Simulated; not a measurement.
## Ta_Zn (+1) in a 54-atom cell of ZnS (F-43m)

How does the lattice of ZnS (F-43m) respond to Ta_Zn at charge +1, and which states lie at the filling edge? The model is a cell of 54 host atoms with 1 Zn taken out and 1 Ta put in.

Main program and level: unnamed code; plane-wave PAW DFT, r2SCAN; relaxation and single points of a defect supercell at fixed charge in a uniform background.

## Step 1: Starting point

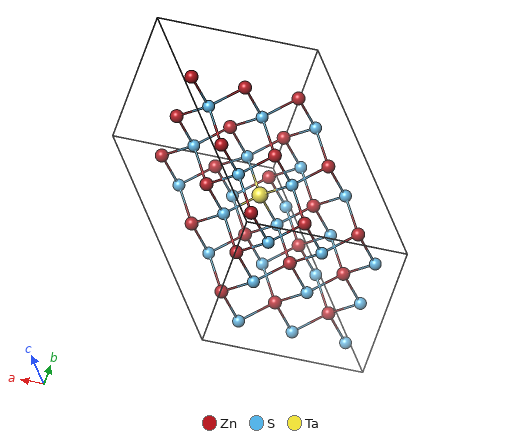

The starting structure, seen from a free direction (zinc red, sulfur blue, tantalum yellow).

The cell holds 54 atoms: 26 Zn, 27 S and 1 Ta. Cell: a = 11.435 Å, b = 11.435 Å, c = 11.435 Å, α = 60.0°, β = 60.0°, γ = 60.0°. It derives from ZnS (space group F-43m). Nearest the centre at fractional (0.667, 0.333, 0.667): Ta47 at 0.00 Å, S22 at 2.33 Å, S40 at 2.33 Å, S24 at 2.33 Å, S28 at 2.33 Å, Zn43 at 3.81 Å, Zn35 at 3.81 Å, Zn11 at 3.81 Å. The cell carries charge +1.

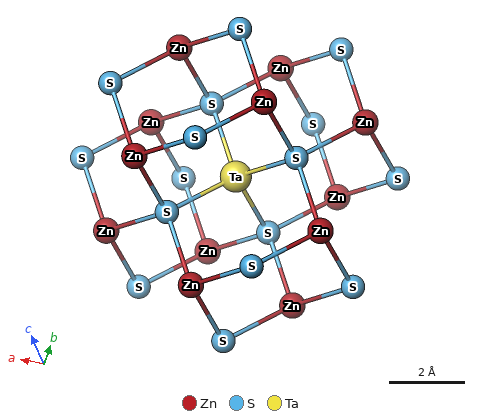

The atoms within 5 Å of the centre.

Coordinates:

```xyz
54
Lattice="0.0000 8.0855 8.0855 8.0855 0.0000 8.0855 8.0855 8.0855 0.0000" Properties=species:S:1:pos:R:3 pbc="T T T"
Zn    0.0000    0.0000    0.0000
S     4.0427    4.0427    4.0427
Zn    2.6952    2.6952    0.0000
S     6.7379    6.7379    4.0427
Zn    5.3903    5.3903    0.0000
S     9.4331    9.4331    4.0427
Zn    2.6952    0.0000    2.6952
S     6.7379    4.0427    6.7379
Zn    5.3903    2.6952    2.6952
S     9.4331    6.7379    6.7379
Zn    8.0855    5.3903    2.6952
S    12.1282    9.4331    6.7379
Zn    5.3903    0.0000    5.3903
S     9.4331    4.0427    9.4331
Zn    8.0855    2.6952    5.3903
S    12.1282    6.7379    9.4331
Zn   10.7806    5.3903    5.3903
S    14.8234    9.4331    9.4331
Zn    0.0000    2.6952    2.6952
S     4.0427    6.7379    6.7379
Zn    2.6952    5.3903    2.6952
S     6.7379    9.4331    6.7379
Zn    5.3903    8.0855    2.6952
S     9.4331   12.1282    6.7379
Zn    2.6952    2.6952    5.3903
S     6.7379    6.7379    9.4331
Zn    5.3903    5.3903    5.3903
S     9.4331    9.4331    9.4331
Zn    8.0855    8.0855    5.3903
S    12.1282   12.1282    9.4331
Zn    5.3903    2.6952    8.0855
S     9.4331    6.7379   12.1282
Zn    8.0855    5.3903    8.0855
S    12.1282    9.4331   12.1282
Zn   10.7806    8.0855    8.0855
S    14.8234   12.1282   12.1282
Zn    0.0000    5.3903    5.3903
S     4.0427    9.4331    9.4331
Zn    2.6952    8.0855    5.3903
S     6.7379   12.1282    9.4331
Zn    5.3903   10.7806    5.3903
S     9.4331   14.8234    9.4331
Zn    2.6952    5.3903    8.0855
S     6.7379    9.4331   12.1282
Zn    5.3903    8.0855    8.0855
S     9.4331   12.1282   12.1282
Ta    8.0855   10.7806    8.0855
S    12.1282   14.8234   12.1282
Zn    5.3903    5.3903   10.7806
S     9.4331    9.4331   14.8234
Zn    8.0855    8.0855   10.7806
S    12.1282   12.1282   14.8234
Zn   10.7806   10.7806   10.7806
S    14.8234   14.8234   14.8234
```

The host's dielectric constants go in as inputs: 6.09 for the electrons alone, 9.21 with the ions, computed on the host (DFPT, PBEsol, on the r2SCAN cell), and a cell off the functional's own equilibrium shifts the ionic part.

The cell's shortest repeat is 11.4 Å.

The run is spin-polarised, with the moment locked to 2 μB.

## Step 2: Relaxation, r2SCAN

Random displacements of about 0.05 Å break the site symmetry at the start, so that the relaxation can reach a distorted minimum if there is one. Forces are taken at one point at (¼, ¼, ¼). The cell holds 1 electron fewer than the neutral one, with a uniform background that keeps it neutral on the whole. The moment is locked at 2 μB to get this spin state; other moments, where tried, are runs of their own.

qp1_M2.relax/input.yaml

```yaml
crystal:
  lattice:
    - [0.0, 2.69516123, 2.69516123]
    - [2.69516123, 0.0, 2.69516123]
    - [2.69516123, 2.69516123, 0.0]
  atoms:
    - { symbol: Zn, position: [0.0, 0.0, 0.0] }
    - { symbol: S, position: [0.75, 0.75, 0.75] }
  supercell: [3, 3, 3]
  defects: [{ substitution: { at: 46, symbol: Ta } }]
total_charge: 1
basis:
  ecutwfc: 500
  xc_grid: 2
hamiltonian:
  xc: r2scan
  pseudopotentials: { kind: paw, paw: { folder: soft_1 } }
kpoints:
  mp_grid: { grid: [1, 1, 1], shift: [0.25, 0.25, 0.25] }
magnetization:
  spin_polarized: true
  initial_magnetization: 2
  spin_locking: { lock_magnetization: hard }
scf:
  occupations: { method: fixed }
  max_iter: 80
output:
  forces: true
  charged_corrections: { epsilon: 6.09, static_epsilon: 9.21 }
relax:
  f_tol: 0.02
  max_steps: 80
  random_displacement: { amplitude: 0.05, seed: 7980 }
checkpoint:
  write: "../qp1_M2.relax.run"
  compress: false
  write_wavefunctions: true
  write_every: 100000
```

Run with:

```sh
> dft run input.yaml --threads 8 --pin off --max-ram 15073MiB --backend cpu --events-out ev --progress --plain --runs-dir out
```

Numbers of over 12 decimals in the logs are rounded to 6 here.

What it wrote:

```text
[... repeated set-up lines and file paths are left out, and long positions are rounded to six places ...]
Warning: This run holds its total moment fixed (magnetization.spin_locking.lock_magnetization: hard) and mixes its density by anderson or broyden (scf.mixing.algorithm, typed or taken by auto). [...]
Engine: dft, x86_64-unknown-linux-gnu
Pseudopotentials: kind: paw
Pseudopotential: Zn, paw, valence charge 12, recommended cutoff 500 eV (meta_gga), soft_1/Zn.paw
Pseudopotential: S, paw, valence charge 6, recommended cutoff 500 eV (meta_gga), soft_1/S.paw
Pseudopotential: Ta, paw, valence charge 13, recommended cutoff 500 eV (meta_gga), soft_1/Ta.paw
Functional definition: r2SCAN
  parameter k0 = 0.174
  parameter k1 = 0.065
  parameter a1 = 4.9479
  exchange = r2scan_x(k0 = k0, k1 = k1, a1 = a1)
  correlation = r2scan_c
Crystal: 54 atoms, lattice volume = 1057.178 Å³
Basis set: ecut = 500 eV, 26813 PW (Γ), exchange–correlation on 180×180×180 points (8 copies of the dense FFT grid, shifted against one another)
Bands: 298, of which v1, the nominal top of the filled ones, is band 243 counted from 1 (242 counted from 0)
Symmetry: 1 space group operations
k-points: 1
Non-local potential: Zn, projectors of the file, l = 0: 2, l = 1: 2, l = 2: 3, l = 3: 1
Non-local potential: S, projectors of the file, l = 0: 2, l = 1: 2, l = 2: 1
Non-local potential: Ta, projectors of the file, l = 0: 3, l = 1: 2, l = 2: 2, l = 3: 1
PAW form: soft (Blöchl's): semilocal exchange-correlation on the pseudo side does not see the compensation charge
PAW frozen core: Zn, regenerated for the run's functional (the file was generated under x = pbe(κ = 0.804, μ = 0.219515), c = pbe(β = 0.066725))
PAW frozen core: S, regenerated for the run's functional (the file was generated under x = pbe(κ = 0.804, μ = 0.219515), c = pbe(β = 0.066725))
PAW frozen core: Ta, regenerated for the run's functional (the file was generated under x = pbe(κ = 0.804, μ = 0.219515), c = pbe(β = 0.066725))
PAW one-centre angular grid: Zn, 590 points (default); XC on 160 Gauss nodes
PAW one-centre angular grid: S, 302 points (default); XC on 160 Gauss nodes
PAW one-centre angular grid: Ta, 590 points (default); XC on 160 Gauss nodes
Initial density: superposition of atomic densities (chi_scale 0.1, normalization cell, long waves kept (reshape's long-wave potential 0.06 eV rms))
Starting moments: Σ|m| = 2 μB on 54 of 54 sites
Initial wavefunctions: pseudopotential atomic-orbital guess
Functional: x = r2scan, c = r2scan; τ floored in thin density (d = 2e-4 eV/Å³)
SCF iter   1: F=—  HF=-120927.937660 eV  |F-HF|=—  |Δ(HF+E_count)|=         —  Δρ=3.22e-2 (↑3.05e-2 ↓3.22e-2)  dr2=2.67e1  dr2_τ=2.32e-1  dr2_m=4.54e-1  M=2.000 μB ∫|m|=2.063 μB  β_m=1.20  ethr=3.10e-3  ⟨swp⟩=5.0  Hψ=2170  notcnv=0  defer=102
preconditioner: auto → Resta (q_TF=auto, 2.397 Å⁻¹)  ε∞=5.5  [insulator: Δε(μ)=1.057 eV  Ē_g=11.792 eV  n_scr=258 (ndim 8)  ℏωp=25.0 eV  f_vac=0.000  ε∞_Penn≈5.5]
spin=Collinear: Resta preconditioning applied to the charge; magnetization (m = ρ↑ − ρ↓) channel mixes plain (no charge-response kernel on spin).
SCF iter   2: F=—  HF=-120925.048986 eV  |F-HF|=—  |Δ(HF+E_count)|=    2.89e0  Δρ=1.74e-2 (↑1.74e-2 ↓1.69e-2)  dr2=8.62e0  dr2_τ=3.37e-2  dr2_m=9.77e-3  M=2.000 μB ∫|m|=2.222 μB  β_m=1.20  ethr=3.10e-3  ⟨swp⟩=3.0  Hψ=1151  notcnv=0  defer=104  κ⁻¹=1.0e0(r=1)
SCF iter   3: F=—  HF=-120924.641481 eV  |F-HF|=—  |Δ(HF+E_count)|=   4.08e-1  Δρ=7.49e-3 (↑7.11e-3 ↓7.49e-3)  dr2=1.95e0  dr2_τ=9.48e-3  dr2_m=9.53e-3  M=2.000 μB ∫|m|=2.269 μB  β_m=1.20  ethr=1.77e-3  ⟨swp⟩=4.0  Hψ=1065  notcnv=0  defer=105  κ⁻¹=5.6e-2(r=2)
SCF iter   4: F=—  HF=-120924.611361 eV  |F-HF|=—  |Δ(HF+E_count)|=   3.01e-2  Δρ=3.14e-3 (↑2.90e-3 ↓3.14e-3)  dr2=3.83e-1  dr2_τ=1.30e-3  dr2_m=4.54e-3  M=2.000 μB ∫|m|=2.252 μB  β_m=1.20  ethr=4.01e-4  ⟨swp⟩=3.0  Hψ=1129  notcnv=0  defer=106  κ⁻¹=1.9e-2(r=3)
SCF iter   5: F=—  HF=-120924.708378 eV  |F-HF|=—  |Δ(HF+E_count)|=   9.70e-2  Δρ=1.74e-3 (↑1.74e-3 ↓1.62e-3)  dr2=8.03e-2  dr2_τ=5.99e-4  dr2_m=8.57e-4  M=2.000 μB ∫|m|=2.234 μB  β_m=1.20  ethr=7.89e-5  ⟨swp⟩=3.0  Hψ=1060  notcnv=0  defer=105  κ⁻¹=3.1e-3(r=4)
SCF iter   6: F=—  HF=-120924.720413 eV  |F-HF|=—  |Δ(HF+E_count)|=   1.20e-2  Δρ=1.04e-3 (↑9.54e-4 ↓1.04e-3)  dr2=2.66e-2  dr2_τ=8.36e-5  dr2_m=1.08e-4  M=2.000 μB ∫|m|=2.240 μB  β_m=1.20  ethr=1.65e-5  ⟨swp⟩=2.5  Hψ=820  notcnv=0  defer=106  κ⁻¹=6.7e-4(r=5)
SCF iter   7: F=—  HF=-120924.719441 eV  |F-HF|=—  |Δ(HF+E_count)|=   9.72e-4  Δρ=6.67e-4 (↑6.67e-4 ↓5.81e-4)  dr2=1.14e-2  dr2_τ=5.58e-5  dr2_m=6.05e-5  M=2.000 μB ∫|m|=2.241 μB  β_m=1.20  ethr=5.47e-6  ⟨swp⟩=2.0  Hψ=502  notcnv=0  defer=106  κ⁻¹=3.0e-4(r=6)
SCF iter   8: F=—  HF=-120924.719279 eV  |F-HF|=—  |Δ(HF+E_count)|=   1.61e-4  Δρ=1.73e-4 (↑1.73e-4 ↓1.58e-4)  dr2=5.89e-4  dr2_τ=6.26e-6  dr2_m=5.73e-6  M=2.000 μB ∫|m|=2.242 μB  β_m=1.20  ethr=2.34e-6  ⟨swp⟩=2.0  Hψ=984  notcnv=0  defer=106  κ⁻¹=1.9e-5(r=7)
SCF iter   9: F=—  HF=-120924.720659 eV  |F-HF|=—  |Δ(HF+E_count)|=   1.38e-3  Δρ=1.40e-4 (↑1.37e-4 ↓1.40e-4)  dr2=4.18e-4  dr2_τ=2.42e-6  dr2_m=3.31e-7  M=2.000 μB ∫|m|=2.242 μB  β_m=1.20  ethr=1.21e-7  ⟨swp⟩=2.5  Hψ=1026  notcnv=0  defer=100  κ⁻¹=3.5e-6(r=8)
SCF iter  10: F=—  HF=-120924.721422 eV  |F-HF|=—  |Δ(HF+E_count)|=   7.62e-4  Δρ=5.27e-5 (↑5.27e-5 ↓4.84e-5)  dr2=9.18e-5  dr2_τ=3.35e-7  dr2_m=8.84e-7  M=2.000 μB ∫|m|=2.242 μB  β_m=1.20  ethr=8.61e-8  ⟨swp⟩=2.0  Hψ=960  notcnv=0  defer=105  κ⁻¹=3.0e-6(r=8)
SCF iter  11: F=—  HF=-120924.721418 eV  |F-HF|=—  |Δ(HF+E_count)|=   3.34e-6  Δρ=2.89e-5 (↑2.89e-5 ↓2.84e-5)  dr2=2.93e-5  dr2_τ=9.91e-8  dr2_m=1.21e-7  M=2.000 μB ∫|m|=2.242 μB  β_m=1.20  ethr=1.89e-8  ⟨swp⟩=3.0  Hψ=1017  notcnv=0  defer=106  κ⁻¹=3.3e-6(r=8)
SCF iter  12: F=-120924.721395 eV  HF=-120924.721388 eV  |F-HF|=7.64e-6  |Δ(HF+E_count)|=   3.06e-5  Δρ=1.21e-5 (↑1.20e-5 ↓1.21e-5)  dr2=1.99e-6  dr2_τ=1.70e-8  dr2_m=2.46e-8  M=2.000 μB ∫|m|=2.242 μB  ethr=2.06e-9  ⟨swp⟩=4.0  Hψ=1992  notcnv=0
SCF 1 converged in 12 iterations: F = -120924.721395 eV  dr2 = 1.99e-6
  greatest PAW one-centre occupation: 0.999 electrons in one spin orbital (limit 2), on the Ta atom at site 46 (counted from 0), in its partial waves of l = 0
relax step   1: F+E_penalty+E_count = -120924.72139523 eV  Δ(F+E_penalty+E_count) = +0.000e0 eV  max|allowed force component| = 1.431e0 eV/Å  Δτ_max = 0.0000 Å  (12 SCF iters, dr2 threshold 1.00e-5 eV, accepted)
[... the SCF cycles and remarks between the steps are left out from here to the last step ...]
[...]
SCF iter   4: F=—  HF=-120925.550025 eV  |F-HF|=—  |Δ(HF+E_count)|=   2.74e-5  Δρ=2.34e-5 (↑2.30e-5 ↓2.34e-5)  dr2=2.39e-5  dr2_τ=1.59e-7  dr2_m=1.38e-7  M=2.000 μB ∫|m|=2.251 μB  β_m=1.20  ethr=4.54e-8  ⟨swp⟩=2.0  Hψ=981  notcnv=0  defer=100  κ⁻¹=1.6e-3(r=3)
SCF iter   5: F=—  HF=-120925.550715 eV  |F-HF|=—  |Δ(HF+E_count)|=   6.90e-4  Δρ=1.46e-5 (↑1.40e-5 ↓1.46e-5)  dr2=1.07e-5  dr2_τ=5.24e-8  dr2_m=2.51e-8  M=2.000 μB ∫|m|=2.251 μB  β_m=1.20  ethr=4.92e-9  ⟨swp⟩=2.0  Hψ=940  notcnv=0  defer=100  κ⁻¹=9.4e-4(r=4)
SCF iter   6: F=—  HF=-120925.550717 eV  |F-HF|=—  |Δ(HF+E_count)|=   2.22e-6  Δρ=5.99e-6 (↑5.13e-6 ↓5.99e-6)  dr2=2.28e-6  dr2_τ=7.81e-9  dr2_m=2.21e-8  M=2.000 μB ∫|m|=2.251 μB  β_m=1.20  ethr=2.21e-9  ⟨swp⟩=2.0  Hψ=982  notcnv=0  defer=100  κ⁻¹=1.6e-4(r=5)
SCF iter   7: F=—  HF=-120925.550717 eV  |F-HF|=—  |Δ(HF+E_count)|=   2.03e-8  Δρ=3.74e-6 (↑3.74e-6 ↓3.18e-6)  dr2=5.48e-7  dr2_τ=3.05e-9  dr2_m=6.54e-9  M=2.000 μB ∫|m|=2.251 μB  β_m=1.20  ethr=4.69e-10  ⟨swp⟩=2.0  Hψ=969  notcnv=0  defer=100  κ⁻¹=7.9e-5(r=6)
SCF iter   8: F=—  HF=-120925.550717 eV  |F-HF|=—  |Δ(HF+E_count)|=   1.96e-8  Δρ=1.57e-6 (↑1.56e-6 ↓1.57e-6)  dr2=1.17e-7  dr2_τ=5.81e-10  dr2_m=5.23e-10  M=2.000 μB ∫|m|=2.251 μB  β_m=1.20  ethr=1.13e-10  ⟨swp⟩=2.0  Hψ=980  notcnv=0  defer=100  κ⁻¹=1.1e-5(r=7)
SCF iter   9: F=-120925.550717 eV  HF=-120925.550717 eV  |F-HF|=5.30e-9  |Δ(HF+E_count)|=   2.97e-8  Δρ=8.66e-7 (↑8.22e-7 ↓8.66e-7)  dr2=3.54e-8  dr2_τ=2.26e-10  dr2_m=1.68e-10  M=2.000 μB ∫|m|=2.251 μB  ethr=2.06e-11  ⟨swp⟩=3.5  Hψ=1645  notcnv=0
SCF 4 converged in 9 iterations: F = -120925.550717 eV  dr2 = 3.54e-8
relax step   4: F+E_penalty+E_count = -120925.55071733 eV  Δ(F+E_penalty+E_count) = -1.319e-3 eV  max|allowed force component| = 8.091e-3 eV/Å  Δτ_max = 0.0086 Å  (9 SCF iters, accepted)
NSCF: frozen V_eff on 1 k-points
the band table was solved once a step of the walk had ended and its energy, with any forces and stress, was formed, with the checks that follow a solve (2695 applications of the Hamiltonian). They found nothing against the state; [...]
iter 1 solved again at ethr=7.25e-12 eV; its pass at ethr=3.10e-3 eV (dr2=3.53e-8 eV) is discarded
SCF iter   1: F=—  HF=-120925.550717 eV  |F-HF|=—  |Δ(HF+E_count)|=         —  Δρ=8.63e-7 (↑8.21e-7 ↓8.63e-7)  dr2=3.52e-8  dr2_τ=2.26e-10  dr2_m=1.67e-10  M=2.000 μB ∫|m|=2.251 μB  β_m=1.20  ethr=7.25e-12  ⟨swp⟩=1.0  Hψ=1656  notcnv=0
SCF iter   2: F=-120925.550717 eV  HF=-120925.550717 eV  |F-HF|=4.06e-9  |Δ(HF+E_count)|=   5.50e-9  Δρ=6.41e-7 (↑6.41e-7 ↓6.41e-7)  dr2=2.19e-8  dr2_τ=9.57e-11  dr2_m=8.86e-12  M=2.000 μB ∫|m|=2.251 μB  ethr=7.25e-12  ⟨swp⟩=2.5  Hψ=1092  notcnv=0
SCF 5 converged in 2 iterations: F = -120925.550717 eV  dr2 = 2.19e-8
NSCF: frozen V_eff on 1 k-points
the band table was solved once a step of the walk had ended and its energy, with any forces and stress, was formed, with the checks that follow a solve (1837 applications of the Hamiltonian). They found nothing against the state; [...]
SCF converged after 2 iterations
Stability not checked: this state was not tested for a lower state beside it, because the mixer in use, unlike msr1, does not test its closes by its own steps (another_mixer; see scf.mixing.algorithm and scf.lower_state_search)
Magnetization: 2.0000 μB (244.0000 up, 242.0000 down)
Absolute magnetization: 2.2621 μB (∫|ρ↑−ρ↓|, with the PAW one-centre terms)
Spin contamination: 0.0111 ħ² per cell (⟨S²⟩ above its minimum at these occupations)
Per-site moments (μB) at R_I (Å): [(2.7406409684405746e-5, 0.959695), (-5.075868670825123e-5, 0.953966), (2.8769650405458727e-5, 0.957121), [... 51 left out ...]
Free energy (F): -120925.550717 eV
Harris-Foulkes:  -120925.550717 eV  (|F-HF|=4.06e-9)
Internal energy: -120925.550717 eV  (E = F + TS)
E sigma→0 (E₀):  -120925.550717 eV
Fermi energy:    7.139356 (↑ 7.139356, ↓ 5.695406) eV
--- Per-component energies (eV) ---
  E_band       = -225.905158
  E_kinetic    = 7051.627822
  E_local      = -60007.784055  (includes V_loc(G=0)·N_el)
  E_nonlocal   = 22399.550888
  E_hartree    = 22924.723574
  E_xc         = -4386.524540
  E_vxc        = -3993.250244  (∫ρ·V_xc dr)
  E_paw        = -74816.161361  (= ΣΔE_a)
  E_vpaw       = -11719.504786  (= ΣTr[D̂ρ^β])
  E_aug_tail   = 0.001879  (compensation charges beyond the density's cutoff)
  E_vtau       = 194.006226  (kinetic-family band-sum trace: ∫τ·v_τ [+ j·A + Jᵃ·Aᵃ] dr)
  E_ewald      = -34082.516647
  E_core_change = -8.468278  (= ΣΔE_core)
  E_smearing   = -0.000000  (= −TS)
  E_closure    = 0.000000  (closes the sum)
  E_deformation_potential = 12.156401  (in the stress; not in F)
  Σ components = -120925.550717   (vs F -120925.550717, Δ=0.00e0)
--- Forces (eV/Å), atoms counted from 1 ---
  atom   1  Zn    -0.00076796     0.00464910    -0.00100497
  atom   2  S     -0.00151723     0.00449898    -0.00327632
  [... 8 atoms left out ...]
  atom  11  Zn     0.00281705    -0.00681387     0.00310149
  [... 10 atoms left out ...]
  atom  22  S     -0.00391449     0.00294594    -0.00280345
  [... 1 atom left out ...]
  atom  24  S      0.00199333     0.00074381    -0.00313883
  atom  25  Zn    -0.00313220    -0.00508434     0.00224563
  [... 2 atoms left out ...]
  atom  28  S     -0.00181876     0.00420044    -0.00066188
  [... 6 atoms left out ...]
  atom  35  Zn     0.00104805     0.00058704     0.00469071
  [... 4 atoms left out ...]
  atom  40  S     -0.00167178     0.00266082     0.00213919
  [... 2 atoms left out ...]
  atom  43  Zn    -0.00143115    -0.00192402     0.00568903
  [... 3 atoms left out ...]
  atom  47  Ta     0.00079586    -0.00811398    -0.00093463
  [... 5 atoms left out ...]
  atom  53  Zn     0.00104686    -0.00777136    -0.00065894
  [... 1 atom left out ...]
  max |Σ_I F_I| component: 8.00e-4 eV/Å
--- Charged-cell corrections in eV (Makov–Payne, q = +1.000 e, ε = 9.210) ---
  F (periodic)     = -120925.550717  (uncorrected; the corrections below are reported, never added to it)
  E_corr1          = +0.221642  (monopole, q²α_M/2εL)
  F Makov-Payne    = -120925.329075  (F + E_corr1; no measured alignment; for a localised charge, not one spread in a band: unchecked)
  no potential alignment in this run, which stands beside a crystal: run the host's input off dft write-host-input, and read the two finished runs by dft place-levels (neither reads a slab, a wire or a sheet, whose cell leaves a vacuum)
--- Band table (eV) ---
  k-point 0 ↑: bands = ["-63.0847", "-29.1977", "-29.1799", "-29.1795", [... 290 left out ...] "12.9144", "12.9148", "12.9164", "13.1321"]
  k-point 0 ↓: bands = ["-62.4728", "-28.2562", "-28.2416", "-28.2407", [... 290 left out ...] "12.9365", "12.9369", "12.9372", "13.1483"]
--- Relaxed structure (4 steps of the walk, 4 accepted, 0 SCFs on fresh bases) ---
  F+E_penalty+E_count = -120925.55071733 eV   max|allowed force component| = 8.091e-3 eV/Å
  atoms:
    - { symbol: Zn, position: [-0.000119, -0.000857, 0.000540] }
    - { symbol: S, position: [0.250109, 0.249730, 0.250613] }
    [... 8 atoms left out ...]
    - { symbol: Zn, position: [0.003089, 0.334689, 0.668613] }
    [... 10 atoms left out ...]
    - { symbol: S, position: [0.582028, 0.249027, 0.582512] }
    [... 1 atom left out ...]
    - { symbol: S, position: [0.581089, 0.248086, 0.922985] }
    - { symbol: Zn, position: [0.326473, 0.334785, 0.002996] }
    [... 2 atoms left out ...]
    - { symbol: S, position: [0.580916, 0.589747, 0.581478] }
    [... 6 atoms left out ...]
    - { symbol: Zn, position: [0.326249, 0.669309, 0.668442] }
    [... 4 atoms left out ...]
    - { symbol: S, position: [0.922541, 0.248030, 0.581613] }
    [... 2 atoms left out ...]
    - { symbol: Zn, position: [0.667804, 0.334837, 0.003665] }
    [... 3 atoms left out ...]
    - { symbol: Ta, position: [0.667299, 0.334441, 0.667733] }
    [... 5 atoms left out ...]
    - { symbol: Zn, position: [0.668013, 0.669911, 0.668481] }
    [... 1 atom left out ...]
```

Wall time 3 min (8 threads of Intel Xeon Platinum 8259CL at 2.50GHz (Skylake/Cascade Lake), shared host); peak memory 5.1 GiB; 22 min of CPU time.

[end of part 1 of 2]

[Logs are printed without paths, hosts, clocks, repeated set-up lines and the standing remarks that a program may print on its own settings, such as how far it seeks lower states.]

[Hosts, paths, dates, database ids (printed as entryN), source tags and the programs' standing remarks are cut or masked in the printed files.]

[A defect's name tells the site on which it was built; relaxed atoms can leave that site.]

[For some hosts the program warned that the k-mesh of the response run may be too coarse for force constants and the static dielectric constant; such warnings are not shown here.]
